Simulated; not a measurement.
# Geometry relaxation, with input and output: Ga3Sb (part 1 of 2)

- system: Ga3Sb (4 atoms in the cell)
- method: DFT LDA+D3(BJ), scalar-relativistic, plane waves, PAW, PAW set soft_1, no spin polarisation

The structure derives from a Materials Project entry. Figures and captions count atoms from 1; the log counts them from 0 in places.

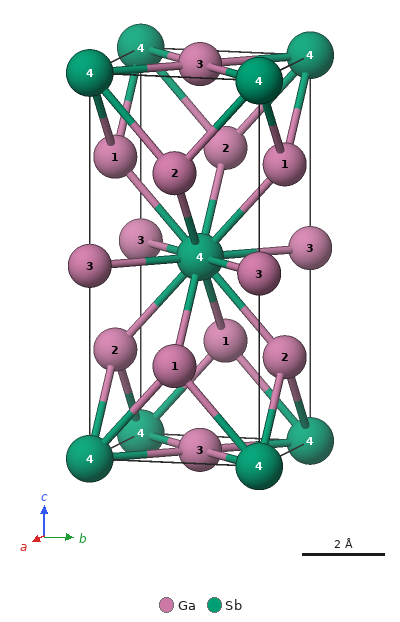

*The input geometry (ball-and-stick view of the cell 2 times as large as that of the calculation, set on its symmetry axes, seen slightly off an axis; atoms are numbered from 1 in the order of the input).*

### Key numbers

| quantity | value |
| --- | --- |
| outcome | converged |
| space group (tolerance 0.01 Å) | I4/mmm (139) |
| electrons treated | 54 |
| free energy | −17457.9278 eV |
| Fermi energy | 11.530 eV |
| gap on the k-point mesh | none (metallic) |
| pressure | −0.01 GPa |
| final volume | 76.15 Å³ |
| largest force (length of the vector) at the end | under 0.001 eV/Å |
| final cell | a = 5.321 Å, b = 5.321 Å, c = 5.321 Å, α = 134.21°, β = 134.21°, γ = 66.75° |
| hardware | 4 threads of Arm Neoverse N1, 98 GiB of memory available, shared host |
| wall time | 2.6 min (CPU time 10 min) |
| peak memory | 0.8 GiB |

### Remarks

Notes on the run: the PAW datasets were made with another functional; the dispersion correction has no parameters fitted for this combination and takes those fitted for PBE.

### Input
```yaml
crystal:
  lattice:
    - [-2.158799, 2.158799, 4.760484]
    - [2.158799, -2.158799, 4.760484]
    - [2.158799, 2.158799, -4.760484]
  atoms:
    - { symbol: Ga, position: [0.75, 0.25, 0.5] }
    - { symbol: Ga, position: [0.25, 0.75, 0.5] }
    - { symbol: Ga, position: [0.5, 0.5, 0.0] }
    - { symbol: Sb, position: [0.0, 0.0, 0.0] }
basis:
  ecutwfc: 420
kpoints:
  mp_grid: { grid: [14, 14, 14] }
hamiltonian:
  xc: lda
  pseudopotentials: { kind: paw, paw: { folder: soft_1 } }
  dispersion: d3bj
scf:
  occupations: { method: gaussian, width: 0.1 }
output:
  forces: true
  stress: true
  eigenvalues: true
relax:
  adjacent_minimum: "off"
  f_tol: 0.005
  max_steps: 80
  cell: { stress_tol: 0.05 }
```

Launched with:
```bash
dft run input.yaml --threads 4 --pin off --max-ram 8192MiB --backend cpu --events-out ev --progress --plain --runs-dir out
```

### The program's output
```
Warning: [file] the record states the generating functional pbe (its physics header spells it `PBE`), which answers neither for hamiltonian.xc's functional nor for the lda family's — results may be inconsistent (PPs are generated against a specific XC)
Warning: [file] the record states the generating functional pbe (its physics header spells it `PBE`), which answers neither for hamiltonian.xc's functional nor for the lda family's — results may be inconsistent (PPs are generated against a specific XC)
Warning: the engine holds no damping parameters fitted to this dispersion correction and functional, so the run takes those fitted to pbe (hamiltonian.dispersion, under Limitations)
Engine: dft, aarch64-unknown-linux-gnu
Pseudopotentials: kind: paw
Pseudopotential: Ga, paw, valence charge 13, recommended cutoff 420 eV (normal), [file]
Pseudopotential: Sb, paw, valence charge 15, recommended cutoff 420 eV (normal), [file]
Functional definition: SPW92
  exchange = slater_x
  correlation = pw_c
Crystal: 4 atoms, lattice volume = 88.743 Å³
Basis set: ecut = 420 eV, 1743 PW (Γ)
Bands: 33, of which v1, the nominal top of the filled ones, is band 27 counted from 1 (26 counted from 0)
Symmetry: 16 space group operations
Space group: I4/mmm (ITA 139), of the structure as read, at distance tolerance 4.5e-5 Å
k-points: 244 of 2744
Non-local potential: Ga, projectors of the file, l = 0: 2, l = 1: 2, l = 2: 3, l = 3: 1
Non-local potential: Sb, projectors of the file, l = 0: 2, l = 1: 2, l = 2: 2, l = 3: 1
PAW form: soft (Blöchl's): semilocal exchange-correlation on the pseudo side does not see the compensation charge
PAW frozen core: Ga, regenerated for the run's functional, and the local potential with it (the file was generated under x = pbe(κ = 0.804, μ = 0.2195149727645171), c = pbe(β = 0.06672455060314922))
PAW frozen core: Sb, regenerated for the run's functional, and the local potential with it (the file was generated under x = pbe(κ = 0.804, μ = 0.2195149727645171), c = pbe(β = 0.06672455060314922))
PAW one-centre angular grid: Ga, 590 points (default); XC on 64 Gauss nodes
PAW one-centre angular grid: Sb, 590 points (default); XC on 64 Gauss nodes
Initial density: superposition of atomic densities (chi_scale 0.1, normalization cell, long waves kept (reshape's long-wave potential 0.00 eV rms))
Initial wavefunctions: pseudopotential atomic-orbital guess
Functional: x = slater, c = lda
SCF iter   1: F=—  HF=-17457.796916 eV  |F-HF|=—  |Δ(HF+E_count)|=         —  Δρ=1.83e-2  dr2=6.02e-1  ethr=3.10e-3  ⟨swp⟩=6.3  Hψ=30657  notcnv=0  defer=5
preconditioner: auto → Kerker (q_TF=auto, 2.512 Å⁻¹)  [metal: Δε(μ)=0.027 eV  Ē_g=17.455 eV  σ=0.100 eV  W_gap=0.15  n_scr=30 (ndim 8)  ℏωp=29.0 eV  f_vac=0.000  D(μ)=2.00/eV (n_scr^D=10)]
SCF iter   2: F=—  HF=-17457.657355 eV  |F-HF|=—  |Δ(HF+E_count)|=   1.40e-1  Δρ=1.08e-2  dr2=2.02e-1  ethr=1.12e-3  ⟨swp⟩=2.1  Hψ=11117  notcnv=0  defer=295
SCF iter   3: F=—  HF=-17457.596795 eV  |F-HF|=—  |Δ(HF+E_count)|=   6.06e-2  Δρ=2.01e-3  dr2=5.88e-3  ethr=3.74e-4  ⟨swp⟩=2.0  Hψ=10401  notcnv=0  defer=296
SCF iter   4: F=—  HF=-17457.594913 eV  |F-HF|=—  |Δ(HF+E_count)|=   1.88e-3  Δρ=7.52e-4  dr2=3.94e-4  ethr=1.09e-5  ⟨swp⟩=2.0  Hψ=14405  notcnv=0  defer=296
SCF iter   5: F=—  HF=-17457.594534 eV  |F-HF|=—  |Δ(HF+E_count)|=   3.79e-4  Δρ=4.71e-4  dr2=1.99e-4  ethr=7.30e-7  ⟨swp⟩=2.0  Hψ=13138  notcnv=0  defer=296
SCF iter   6: F=—  HF=-17457.594515 eV  |F-HF|=—  |Δ(HF+E_count)|=   1.89e-5  Δρ=9.68e-5  dr2=1.37e-5  ethr=3.69e-7  ⟨swp⟩=2.3  Hψ=11158  notcnv=0  defer=296
SCF iter   7: F=—  HF=-17457.594513 eV  |F-HF|=—  |Δ(HF+E_count)|=   1.79e-6  Δρ=2.96e-5  dr2=1.33e-6  ethr=2.54e-8  ⟨swp⟩=2.0  Hψ=13324  notcnv=0  defer=296
SCF iter   8: F=—  HF=-17457.594513 eV  |F-HF|=—  |Δ(HF+E_count)|=   1.38e-7  Δρ=2.32e-5  dr2=3.15e-7  ethr=2.47e-9  ⟨swp⟩=2.0  Hψ=13145  notcnv=0  defer=296
SCF iter   9: F=-17457.594513 eV  HF=-17457.594513 eV  |F-HF|=3.86e-8  |Δ(HF+E_count)|=   4.62e-7  Δρ=5.39e-6  dr2=5.77e-8  ethr=1.85e-10  ⟨swp⟩=10.4  Hψ=40364  notcnv=0
SCF 1 converged in 9 iterations: F = -17457.594513 eV  dr2 = 5.77e-8
  greatest PAW one-centre occupation: 0.996 electrons in one spin orbital (limit 2), on the Sb atom at site 3 (counted from 0), in its partial waves of l = 2
relax step   1: F+E_penalty+E_count = -17457.59451257 eV  Δ(F+E_penalty+E_count) = +0.000e0 eV  max|allowed force component| = 1.952e-18 eV/Å  Δτ_max = 0.0000 Å  P = -7.268 GPa  Ω = 88.743 Å³  (9 SCF iters, dr2 threshold 1.00e-7 eV, accepted)
Crystal: 4 atoms, lattice volume = 77.189 Å³
Basis set: ecut = 420 eV, 1515 PW (Γ)
Initial density: handed on by an earlier stage of this run
Initial wavefunctions: those handed on with the density
iter 1 solved again at ethr=4.68e-5 eV; its pass at ethr=3.10e-3 eV (dr2=2.53e-2 eV) is discarded
SCF iter   1: F=—  HF=-17457.931886 eV  |F-HF|=—  |Δ(HF+E_count)|=         —  Δρ=3.89e-3  dr2=2.58e-2  ethr=4.68e-5  ⟨swp⟩=1.6  Hψ=45267  notcnv=0
preconditioner: auto → Kerker (q_TF=auto, 2.571 Å⁻¹)  [metal: Δε(μ)=0.009 eV  Ē_g=18.157 eV  σ=0.100 eV  W_gap=0.05  n_scr=22 (ndim 8)  ℏωp=31.1 eV  f_vac=0.000  D(μ)=1.64/eV (n_scr^D=10)]
SCF iter   2: F=—  HF=-17457.927871 eV  |F-HF|=—  |Δ(HF+E_count)|=   4.01e-3  Δρ=2.63e-3  dr2=1.11e-2  ethr=4.68e-5  ⟨swp⟩=1.0  Hψ=8052  notcnv=0
SCF iter   3: F=—  HF=-17457.925418 eV  |F-HF|=—  |Δ(HF+E_count)|=   2.45e-3  Δρ=6.36e-4  dr2=2.83e-4  ethr=2.05e-5  ⟨swp⟩=2.9  Hψ=13639  notcnv=0
SCF iter   4: F=—  HF=-17457.925067 eV  |F-HF|=—  |Δ(HF+E_count)|=   3.51e-4  Δρ=2.35e-4  dr2=4.90e-5  ethr=5.25e-7  ⟨swp⟩=2.0  Hψ=13482  notcnv=0
SCF iter   5: F=—  HF=-17457.925068 eV  |F-HF|=—  |Δ(HF+E_count)|=   1.40e-6  Δρ=1.02e-4  dr2=1.20e-5  ethr=9.08e-8  ⟨swp⟩=2.0  Hψ=12507  notcnv=0
SCF iter   6: F=—  HF=-17457.925067 eV  |F-HF|=—  |Δ(HF+E_count)|=   1.54e-6  Δρ=2.08e-5  dr2=4.40e-7  ethr=2.23e-8  ⟨swp⟩=2.0  Hψ=9598  notcnv=0
SCF iter   7: F=-17457.925067 eV  HF=-17457.925067 eV  |F-HF|=1.96e-7  |Δ(HF+E_count)|=   2.20e-8  Δρ=1.36e-5  dr2=9.34e-8  ethr=7.41e-10  ⟨swp⟩=6.7  Hψ=37646  notcnv=0
SCF 2 converged in 7 iterations: F = -17457.925067 eV  dr2 = 9.34e-8
  greatest PAW one-centre occupation: 0.997 electrons in one spin orbital (limit 2), on the Sb atom at site 3 (counted from 0), in its partial waves of l = 2
relax step   2: F+E_penalty+E_count = -17457.92506670 eV  Δ(F+E_penalty+E_count) = -3.306e-1 eV  max|allowed force component| = 8.674e-19 eV/Å  Δτ_max = 0.0000 Å  P = -0.907 GPa  Ω = 77.189 Å³  energy of the carried Pulay correction = +1.601e-3 eV  (7 SCF iters, dr2 threshold 4.00e-7 eV, accepted)
Crystal: 4 atoms, lattice volume = 75.776 Å³
Basis set: ecut = 420 eV, 1467 PW (Γ)
iter 1 solved again at ethr=7.28e-7 eV; its pass at ethr=3.10e-3 eV (dr2=3.93e-4 eV) is discarded
SCF iter   1: F=—  HF=-17457.928385 eV  |F-HF|=—  |Δ(HF+E_count)|=         —  Δρ=5.56e-4  dr2=4.98e-4  ethr=7.28e-7  ⟨swp⟩=2.8  Hψ=44240  notcnv=0
preconditioner: auto → Kerker (q_TF=auto, 2.579 Å⁻¹)  [metal: Δε(μ)=0.009 eV  Ē_g=18.278 eV  σ=0.100 eV  W_gap=0.05  n_scr=22 (ndim 8)  ℏωp=31.3 eV  f_vac=0.000  D(μ)=1.55/eV (n_scr^D=10)]
SCF iter   2: F=—  HF=-17457.928308 eV  |F-HF|=—  |Δ(HF+E_count)|=   7.72e-5  Δρ=3.73e-4  dr2=2.20e-4  ethr=7.28e-7  ⟨swp⟩=1.0  Hψ=8056  notcnv=0
SCF iter   3: F=—  HF=-17457.928256 eV  |F-HF|=—  |Δ(HF+E_count)|=   5.21e-5  Δρ=5.60e-5  dr2=2.42e-6  ethr=4.07e-7  ⟨swp⟩=2.1  Hψ=10145  notcnv=0
SCF iter   4: F=—  HF=-17457.928254 eV  |F-HF|=—  |Δ(HF+E_count)|=   2.04e-6  Δρ=3.72e-5  dr2=9.64e-7  ethr=7.41e-10  ⟨swp⟩=7.3  Hψ=42390  notcnv=0
SCF iter   5: F=-17457.928253 eV  HF=-17457.928253 eV  |F-HF|=6.78e-8  |Δ(HF+E_count)|=   1.88e-7  Δρ=1.21e-5  dr2=1.79e-7  ethr=7.41e-10  ⟨swp⟩=6.0  Hψ=37648  notcnv=0
SCF 3 converged in 5 iterations: F = -17457.928253 eV  dr2 = 1.79e-7
relax step   3: F+E_penalty+E_count = -17457.92825341 eV  Δ(F+E_penalty+E_count) = -3.187e-3 eV  max|allowed force component| = 1.301e-18 eV/Å  Δτ_max = 0.0000 Å  P = +0.330 GPa  Ω = 75.776 Å³  energy of the carried Pulay correction = +1.812e-3 eV  (5 SCF iters, dr2 threshold 4.00e-7 eV, accepted)
Crystal: 4 atoms, lattice volume = 76.105 Å³
Basis set: ecut = 420 eV, 1483 PW (Γ)
iter 1 solved again at ethr=6.05e-8 eV; its pass at ethr=3.10e-3 eV (dr2=3.27e-5 eV) is discarded
SCF iter   1: F=—  HF=-17457.928760 eV  |F-HF|=—  |Δ(HF+E_count)|=         —  Δρ=1.59e-4  dr2=2.78e-5  ethr=6.05e-8  ⟨swp⟩=3.4  Hψ=44565  notcnv=0
preconditioner: auto → Kerker (q_TF=auto, 2.577 Å⁻¹)  [metal: Δε(μ)=0.001 eV  Ē_g=18.272 eV  σ=0.100 eV  W_gap=0.01  n_scr=22 (ndim 8)  ℏωp=31.3 eV  f_vac=0.000  D(μ)=1.57/eV (n_scr^D=10)]
SCF iter   2: F=—  HF=-17457.928756 eV  |F-HF|=—  |Δ(HF+E_count)|=   3.71e-6  Δρ=1.06e-4  dr2=1.17e-5  ethr=5.15e-8  ⟨swp⟩=1.0  Hψ=8052  notcnv=0
SCF iter   3: F=—  HF=-17457.928754 eV  |F-HF|=—  |Δ(HF+E_count)|=   2.01e-6  Δρ=2.05e-5  dr2=3.02e-7  ethr=7.41e-10  ⟨swp⟩=5.0  Hψ=43700  notcnv=0
SCF iter   4: F=-17457.928754 eV  HF=-17457.928754 eV  |F-HF|=3.37e-8  |Δ(HF+E_count)|=   3.92e-7  Δρ=8.72e-6  dr2=5.27e-8  ethr=5.59e-10  ⟨swp⟩=6.0  Hψ=35596  notcnv=0
SCF 4 converged in 4 iterations: F = -17457.928754 eV  dr2 = 5.27e-8
relax step   4: F+E_penalty+E_count = -17457.92875390 eV  Δ(F+E_penalty+E_count) = -5.005e-4 eV  max|allowed force component| = 5.421e-19 eV/Å  Δτ_max = 0.0000 Å  P = +0.029 GPa  Ω = 76.105 Å³  energy of the carried Pulay correction = +1.762e-3 eV  (4 SCF iters, dr2 threshold 4.00e-7 eV, accepted)
Crystal: 4 atoms, lattice volume = 76.081 Å³
iter 1 solved again at ethr=1.88e-7 eV; its pass at ethr=3.10e-3 eV (dr2=1.02e-4 eV) is discarded
SCF iter   1: F=—  HF=-17457.929447 eV  |F-HF|=—  |Δ(HF+E_count)|=         —  Δρ=3.69e-4  dr2=8.57e-5  ethr=1.88e-7  ⟨swp⟩=3.0  Hψ=46354  notcnv=0
preconditioner: auto → Kerker (q_TF=auto, 2.577 Å⁻¹)  [metal: Δε(μ)=0.025 eV  Ē_g=18.270 eV  σ=0.100 eV  W_gap=0.14  n_scr=22 (ndim 8)  ℏωp=31.3 eV  f_vac=0.000  D(μ)=1.51/eV (n_scr^D=10)]
SCF iter   2: F=—  HF=-17457.929438 eV  |F-HF|=—  |Δ(HF+E_count)|=   9.31e-6  Δρ=2.47e-4  dr2=3.95e-5  ethr=1.59e-7  ⟨swp⟩=1.0  Hψ=8052  notcnv=0
SCF iter   3: F=—  HF=-17457.929430 eV  |F-HF|=—  |Δ(HF+E_count)|=   8.19e-6  Δρ=5.18e-5  dr2=1.27e-6  ethr=7.31e-8  ⟨swp⟩=2.2  Hψ=12938  notcnv=0
SCF iter   4: F=—  HF=-17457.929428 eV  |F-HF|=—  |Δ(HF+E_count)|=   1.56e-6  Δρ=1.78e-5  dr2=1.54e-7  ethr=2.34e-9  ⟨swp⟩=2.0  Hψ=13431  notcnv=0
SCF iter   5: F=-17457.929428 eV  HF=-17457.929428 eV  |F-HF|=6.08e-9  |Δ(HF+E_count)|=   1.30e-8  Δρ=4.47e-6  dr2=1.39e-8  ethr=9.13e-11  ⟨swp⟩=5.5  Hψ=32618  notcnv=0
SCF 5 converged in 5 iterations: F = -17457.929428 eV  dr2 = 1.39e-8
relax step   5: F+E_penalty+E_count = -17457.92942835 eV  Δ(F+E_penalty+E_count) = -6.745e-4 eV  max|allowed force component| = 1.681e-18 eV/Å  Δτ_max = 0.0000 Å  P = +0.053 GPa  Ω = 76.081 Å³  energy of the carried Pulay correction = +1.764e-3 eV  (5 SCF iters, dr2 threshold 4.93e-8 eV, accepted)
Crystal: 4 atoms, lattice volume = 76.137 Å³
Basis set: ecut = 420 eV, 1499 PW (Γ)
iter 1 solved again at ethr=1.23e-7 eV; its pass at ethr=3.10e-3 eV (dr2=6.62e-5 eV) is discarded
SCF iter   1: F=—  HF=-17457.929488 eV  |F-HF|=—  |Δ(HF+E_count)|=         —  Δρ=2.86e-4  dr2=5.29e-5  ethr=1.23e-7  ⟨swp⟩=3.0  Hψ=45233  notcnv=0
preconditioner: auto → Kerker (q_TF=auto, 2.576 Å⁻¹)  [metal: Δε(μ)=0.003 eV  Ē_g=18.266 eV  σ=0.100 eV  W_gap=0.02  n_scr=22 (ndim 8)  ℏωp=31.3 eV  f_vac=0.000  D(μ)=1.48/eV (n_scr^D=10)]
SCF iter   2: F=—  HF=-17457.929482 eV  |F-HF|=—  |Δ(HF+E_count)|=   6.96e-6  Δρ=1.91e-4  dr2=2.36e-5  ethr=9.79e-8  ⟨swp⟩=1.0  Hψ=8052  notcnv=0
SCF iter   3: F=—  HF=-17457.929479 eV  |F-HF|=—  |Δ(HF+E_count)|=   2.98e-6  Δρ=5.36e-5  dr2=1.59e-6  ethr=4.38e-8  ⟨swp⟩=2.0  Hψ=12260  notcnv=0
SCF iter   4: F=—  HF=-17457.929476 eV  |F-HF|=—  |Δ(HF+E_count)|=   2.19e-6  Δρ=1.56e-5  dr2=1.10e-7  ethr=2.94e-9  ⟨swp⟩=2.0  Hψ=13431  notcnv=0
SCF iter   5: F=-17457.929476 eV  HF=-17457.929476 eV  |F-HF|=6.74e-9  |Δ(HF+E_count)|=   3.41e-9  Δρ=2.73e-6  dr2=8.24e-9  ethr=4.22e-11  ⟨swp⟩=5.2  Hψ=32590  notcnv=0
SCF 6 converged in 5 iterations: F = -17457.929476 eV  dr2 = 8.24e-9
relax step   6: F+E_penalty+E_count = -17457.92947633 eV  Δ(F+E_penalty+E_count) = -4.798e-5 eV  max|allowed force component| = 4.337e-19 eV/Å  Δτ_max = 0.0000 Å  P = +0.003 GPa  Ω = 76.137 Å³  energy of the carried Pulay correction = +1.755e-3 eV  (5 SCF iters, dr2 threshold 2.28e-8 eV, accepted)
Crystal: 4 atoms, lattice volume = 76.145 Å³
iter 1 solved again at ethr=1.37e-8 eV; its pass at ethr=3.10e-3 eV (dr2=7.41e-6 eV) is discarded
SCF iter   1: F=—  HF=-17457.929529 eV  |F-HF|=—  |Δ(HF+E_count)|=         —  Δρ=1.01e-4  dr2=6.34e-6  ethr=1.37e-8  ⟨swp⟩=3.0  Hψ=44800  notcnv=0
preconditioner: auto → Kerker (q_TF=auto, 2.576 Å⁻¹)  [metal: Δε(μ)=0.004 eV  Ē_g=18.265 eV  σ=0.100 eV  W_gap=0.02  n_scr=22 (ndim 8)  ℏωp=31.3 eV  f_vac=0.000  D(μ)=1.48/eV (n_scr^D=10)]
SCF iter   2: F=—  HF=-17457.929528 eV  |F-HF|=—  |Δ(HF+E_count)|=   7.62e-7  Δρ=6.75e-5  dr2=2.83e-6  ethr=1.17e-8  ⟨swp⟩=1.0  Hψ=8052  notcnv=0
SCF iter   3: F=—  HF=-17457.929528 eV  |F-HF|=—  |Δ(HF+E_count)|=   3.70e-7  Δρ=1.89e-5  dr2=1.93e-7  ethr=5.24e-9  ⟨swp⟩=2.0  Hψ=12106  notcnv=0
SCF iter   4: F=-17457.929528 eV  HF=-17457.929528 eV  |F-HF|=1.42e-9  |Δ(HF+E_count)|=   2.21e-7  Δρ=5.51e-6  dr2=1.19e-8  ethr=2.47e-11  ⟨swp⟩=4.1  Hψ=41425  notcnv=0
SCF 7 converged in 4 iterations: F = -17457.929528 eV  dr2 = 1.19e-8
```
